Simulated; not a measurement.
# Majority and minority states of 1T-MnBr₂ bilayer

1T-MnBr₂ bilayer, with a = 3.839 Å in the plane. Computed with r²SCAN (a plane-wave cutoff of 500 eV and 12 × 12 × 1 k-points). Moments: Mn 4.5 μB, all in one direction; whether another order lies lower isn't shown here. The curves are smoothed (Gaussian, σ = 0.1 eV).

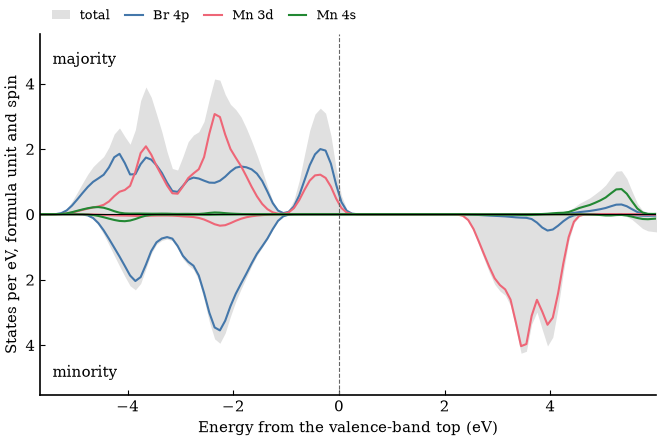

Filled majority states outnumber filled minority ones by 5.00 per formula unit: that is the net spin moment in μB. The gap is 2.5 eV wide, both spins counted. Averaged over filled and empty states, the Mn 3d states of the two spins are centred at −2.5 and 3.1 eV, an exchange splitting of 5.6 eV.

r²SCAN as a rule gives too small a gap.

The run (SCF, states at listed k-points, fields at the nuclei and DOS, r2SCAN, spin-polarised, MnBr2, 6 atoms, k-mesh 12×12×1, cutoff 500 eV) took 36 s on 4 threads of Intel Xeon Platinum 8488C (Sapphire Rapids), shared host.
